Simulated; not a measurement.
# Levels of theory for the phonons of TaC (Fm-3m), part 3 of 3

Which level is worth its cost for the vibrations of TaC (Fm-3m)?

DFT PBEsol, scalar-relativistic, plane waves, PAW; PAW set soft_1 (the session's first sound run).

So far, highest optical mode at the zone centre (no LO-TO term) (cm⁻¹): step 4 (phonons at this level, spin none, level PBEsol, PAW; PAW …) 565; step 6 (LDA, PAW; PAW set soft_1, cell volume -1.7 %) 574; step 8 (PBE, PAW; PAW set soft_1, cell volume +2.4 %) 542; step 10 (PBE+D3(BJ), PAW; PAW set soft_1) 564.

The database entry behind the starting cell differs from later determinations by our own check (0.1 to 0.3 % short, probably kX units), so it need not match the best structure at ambient conditions.

**11. Relaxation at the next level, spin spin-orbit, level PBE+SOC, PAW; PAW set soft 1**

PBE is the common GGA; it tends to give cells a little large. Spin-orbit coupling is switched on, since it can soften modes where heavy elements set the states near the gap or the Fermi level. The cell is relaxed at this level first, starting from the base cell; the level goes from PBEsol, PAW; PAW set soft_1 to PBE+SOC, PAW; PAW set soft_1. More than one thing changes, so a shift can't be laid on one alone.

This step: DFT PBE, spin-orbit coupling, plane waves, PAW; PAW set soft_1.

Contents of input.yaml:

```yaml
crystal:
  lattice:
    - [0.0, 2.219761389, 2.219761389]
    - [2.219761389, 0.0, 2.219761389]
    - [2.219761389, 2.219761389, 0.0]
  atoms:
    - { symbol: Ta, position: [0.0, 0.0, 0.0] }
    - { symbol: C, position: [0.5, 0.5, 0.5] }
kpoints:
  mp_grid: { grid: [16, 16, 16] }
hamiltonian:
  xc: pbe
  pseudopotentials: { kind: paw_fr, paw: { folder: soft_1 } }
scf:
  occupations: { method: methfessel_paxton, width: 0.2 }
output:
  forces: true
  stress: true
  eigenvalues: true
magnetization:
  noncollinear: true
  spin_orbit: true
relax:
  adjacent_minimum: "off"
  f_tol: 0.001
  max_steps: 60
  cell: { stress_tol: 0.01 }
```

Started as:

```sh
dft run input.yaml --threads 8 --pin off --max-ram 16384MiB --backend cpu --events-out ev --progress --plain --runs-dir out
```

Numbers of over 12 decimals in the logs are rounded to 6 here.

Output:

```text
[...]
non-collinear run that drives no moment, with spin-orbit: no starting moment large enough to seed its density (crystal.atoms[].spin), no starting occupations that ask for one, no magnetisation constraint and no magnetic field, so the semilocal B_xc is pinned to zero
Crystal: 2 atoms, lattice volume = 21.875 Å³
[...]
k-point 144: bands = [... 13 lower, 14.3991, 14.9613, 14.9613, 21.2159, 21.2159, 21.2476, 21.2476, 23.6884, ... 5 higher]
--- Relaxed structure (5 steps of the walk, 5 accepted, 2 SCFs on fresh bases) ---
[...]
cell:  # Å, volume = 22.3854 Å³
    - [0, 2.236892, 2.236892]
    - [2.236892, 0, 2.236892]
    - [2.236892, 2.236892, 0]
  atoms:
    - { symbol: Ta, position: [0, 0, 0] }
    - { symbol: C, position: [0.5, 0.5, 0.5] }
[key lines of the parts left out:]
SCF converged after 5 iterations
Magnetization: |M| = 0.0000 μB,  M = (+0.0000, +0.0000, +0.0000) μB
Free energy (F): -10207.934978 eV
Fermi energy:    19.633932 eV
P = ⅓ Tr σ = -0.0001 GPa (-0.001 kbar)
```

It took 10 s on 8 threads of AMD EPYC 7B13 (Zen 3), shared host; peak memory 0.64 GiB; 70 s of CPU time.

The steps of the relaxation:

```csv
step,energy less that of the first step (eV),largest force component (eV/Å),pressure (GPa),volume (Å³)
1,0.0000,0.0000,7.86,21.88
2,-0.0074,0.0000,-3.96,22.66
3,-0.0113,0.0000,-0.15,22.39
4,-0.0113,0.0000,0.00,22.38
5*,-0.0123,0.0000,0.04,22.38
6,-0.0123,0.0000,0.00,22.39
7*,-0.0123,0.0000,0.00,22.39
```

Relaxation steps marked * repeat the geometry before them on a plane-wave basis chosen anew for their cell, so energy and pressure can jump there.

Forces are held to the 48 operations that the run works with; a distortion that breaks them can't arise in this run.

```csv
"conventional cell, symmetrised",before,after,change
a (Å),4.440,4.474,+0.8 %
b (Å),4.440,4.474,+0.8 %
c (Å),4.440,4.474,+0.8 %
volume (Å³/atom),10.94,11.19,+2.3 %
```

The relaxed structure:

```
Ta C
1.0
     0.00000    2.23689    2.23689
     2.23689    0.00000    2.23689
     2.23689    2.23689    0.00000
Ta C
1 1
Direct
  0.00000 0.00000 0.00000
  0.50000 0.50000 0.50000
```

The volume is 11.19 Å³/atom, +2.3 % against the base level.

**12. Phonons at this level, spin spin-orbit, level PBE+SOC, PAW; PAW set soft 1**

Phonons at this level's own cell.

input.yaml, the sections that differ from step 11:

```yaml
crystal:
  lattice:
    - [0.0, 2.2368918283, 2.2368918283]
    - [2.2368918283, 0.0, 2.2368918283]
    - [2.2368918283, 2.2368918283, 0.0]
  atoms:
    - { symbol: Ta, position: [0.0, 0.0, 0.0] }
    - { symbol: C, position: [0.5, 0.5, 0.5] }
output:
  eigenvalues: true
phonons:
  method: dfpt
# kpoints, hamiltonian, scf, magnetization: as in step 11
# relax: removed
```

Output:

```text
[...]
Crystal: 2 atoms, lattice volume = 22.385 Å³
Basis set: ecut = 420 eV, 411 PW (Γ), exchange–correlation on 48×48×48 points (8 copies of the dense FFT grid, shifted against one another)
Bands: 26, of which v1, the nominal top of the filled ones, is band 17 counted from 1 (16 counted from 0)
Symmetry: 48 space group operations + 48 with time reversal
[...]
k-point 2: bands = [... 13 lower, 17.1338, 17.2695, 17.2695, 18.9765, 18.9765, 19.0373, 19.0373, 19.9648, ... 15 higher]
  k-point 348: bands = [... 13 lower, 14.3991, 14.9613, 14.9613, 21.2159, 21.2159, 21.2476, 21.2476, 23.6884, ... 15 higher]
[...]
ASR residual: 1.092e-5 → 0.000e0 eV/Å²; symmetrization residual: 1.585e-6 eV/Å²
  ASR residual per site (eV/Å²): 1.09e-5 5.13e-6
  Γ frequencies (cm⁻¹): 0.00 0.00 0.00 540.47 540.47 540.47
[...]
[key lines of the parts left out:]
SCF converged after 9 iterations
Magnetization: |M| = 0.0000 μB,  M = (+0.0000, +0.0000, +0.0000) μB
Free energy (F): -10207.934978 eV
Fermi energy:    19.633932 eV
```

The job ended after 19 s (8 threads; peak memory 1.6 GiB).

The highest optical mode at the zone centre (no LO-TO term) is 540.5 cm⁻¹, -24.5 cm⁻¹ against the base run, at a volume +2.3 % from the base.

**13. The series together**

Times are for 8 threads of AMD EPYC 7B13 (Zen 3), shared host. Results by setting:

```csv
no.,level,highest optical mode at the zone centre (no LO-TO term) (cm⁻¹),volume per atom (Å³),time,memory (GiB)
1,"PBEsol, PAW; PAW set soft_1",564.9,10.94,4.9 s,0.67
2,"LDA, PAW; PAW set soft_1",574.3,10.75,4.8 s,0.65
3,"PBE, PAW; PAW set soft_1",541.5,11.20,4.7 s,0.68
4,"PBE+D3(BJ), PAW; PAW set soft_1",564.2,10.97,5 s,0.67
5,"PBE+SOC, PAW; PAW set soft_1",540.5,11.19,19 s,1.6
```

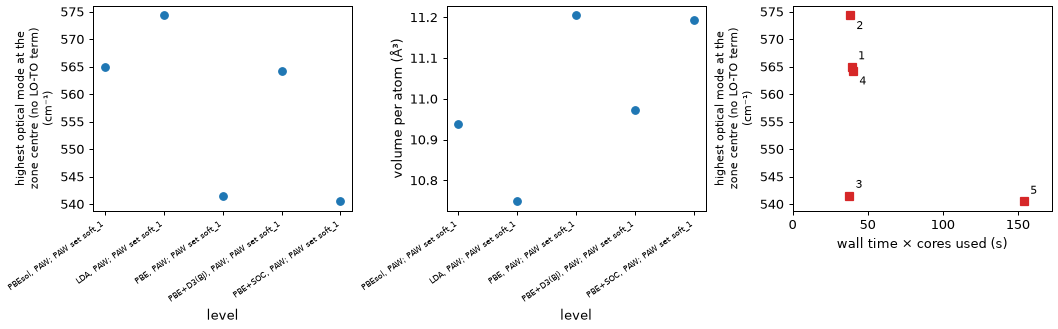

The series as plots; the last panel sets the first result against cost, with the runs numbered as in the table.

**14. The ladder**

All rungs together, with their cost.

Cost is the CPU time of the rung's last relaxation and its phonon run. Ladder, by row:

```csv
level,volume (Å³/atom),gap on mesh (eV),highest optical mode at Γ (cm⁻¹),"lowest solved mode, acoustic zeros apart (cm⁻¹)",highest frequency (cm⁻¹),zero-point energy (eV/cell),mean ε∞,core-minutes
"PBEsol, PAW; PAW set soft_1",10.94,0,564.9,564.9,–,–,–,0.6
"LDA, PAW; PAW set soft_1",10.75,0,574.3,574.3,–,–,–,0.7
"PBE, PAW; PAW set soft_1",11.2,0,541.5,541.5,–,–,–,0.7
"PBE+D3(BJ), PAW; PAW set soft_1",10.97,0,564.2,564.2,–,–,–,0.6
"PBE+SOC, PAW; PAW set soft_1",11.19,0,540.5,540.5,–,–,–,3.3
```

**15. Outcome**

```yaml
highest_optical_mode_at_the_zone_centre_no_lo_to_term_pbesol_paw_paw_set_soft_1: 565 cm⁻¹
highest_optical_mode_at_the_zone_centre_no_lo_to_term_lda_paw_paw_set_soft_1: 574 cm⁻¹
highest_optical_mode_at_the_zone_centre_no_lo_to_term_pbe_paw_paw_set_soft_1: 542 cm⁻¹
highest_optical_mode_at_the_zone_centre_no_lo_to_term_pbe_d3_bj_paw_paw_set_soft_1: 564 cm⁻¹
highest_optical_mode_at_the_zone_centre_no_lo_to_term_pbe_soc_paw_paw_set_soft_1: 540 cm⁻¹
```

**Reading.** By the CPU time of the phonon run, the cheapest rung within 2 % of the dearest one (PBE+SOC, PAW; PAW set soft_1, 540 cm⁻¹) in this frequency is PBE, PAW; PAW set soft_1 (542 cm⁻¹). Cost alone does not say which rung is right; that takes a measurement or a higher method. Across the rungs the highest optical mode at the zone centre (no LO-TO term) spans 540 cm⁻¹ (PBE+SOC, PAW; PAW set soft_1) to 574 cm⁻¹ (LDA, PAW; PAW set soft_1), a spread of 6.0 % of the base value, while the cell spans 10.75 (LDA, PAW; PAW set soft_1) to 11.20 Å³/atom (PBE, PAW; PAW set soft_1). The phonon runs cost from 27 s (LDA, PAW; PAW set soft_1) to 2.1 min (PBE+SOC, PAW; PAW set soft_1) of CPU time. With no gap, or one that is small against the smearing, the frequencies hang on the k mesh and the smearing, most of all near Kohn anomalies. The phonon runs are without spin polarisation, although the cell has an odd electron count. The PAW files were made for PBE and serve the other functionals too. In the phonons the program treats the change of the C6 weights of the dispersion term with coordination only in part. These are harmonic frequencies at zero temperature: anharmonic shifts, linewidths and thermal expansion are left out.

[Logs are printed without paths, hosts, clocks, repeated set-up lines and the standing remarks that a program may print on its own settings, such as how far it seeks lower states.]

[Hosts, paths, dates, database ids (printed as entryN), source tags and the programs' standing remarks are cut or masked in the printed files.]
